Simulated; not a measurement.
# Vibrational spectrum of crystalline KI

KI in the cubic space group Pm3̄m; a = 4.121 Å. The phonons were computed with LDA by density-functional perturbation theory on 4 × 4 × 4 wavevectors (a plane-wave cutoff of 420 eV and 8 × 8 × 8 k-points), at the computed lattice constants.

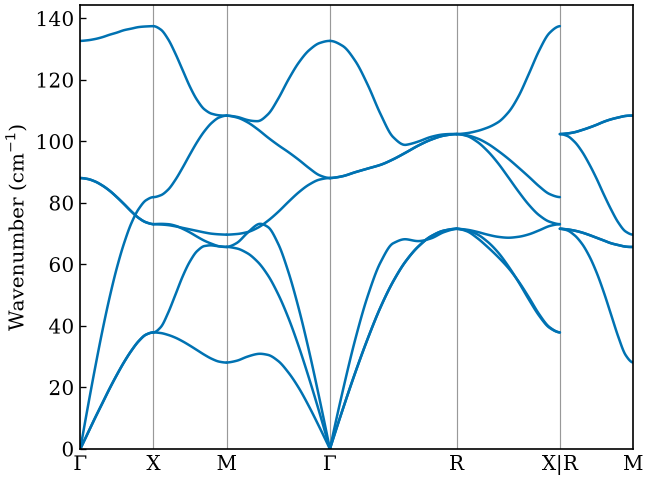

On the lines shown the spectrum ends at 138 cm⁻¹, at X. The slopes of the acoustic branches next to Γ give speeds of sound towards X of 1.2 km/s for the two transverse waves and 3.3 km/s for the longitudinal one. Along Γ–X, for example, the two lowest branches coincide: they are the transverse acoustic pair, which reaches 37.9 cm⁻¹ at X. The zero-point energy comes to 14.1 meV per atom. The LO–TO splitting is included. It puts the highest mode at Γ, approached from X, at 133 cm⁻¹; without it all modes there would lie at 88.1 cm⁻¹ or below.

KI normally takes another structure (Fm3̄m).

Run time: 92 s on 4 threads of Intel Xeon Platinum 8488C (Sapphire Rapids), shared host (DFPT phonons, LDA, KI, 2 atoms, k-mesh 8×8×8, cutoff 420 eV, q-mesh 4×4×4).
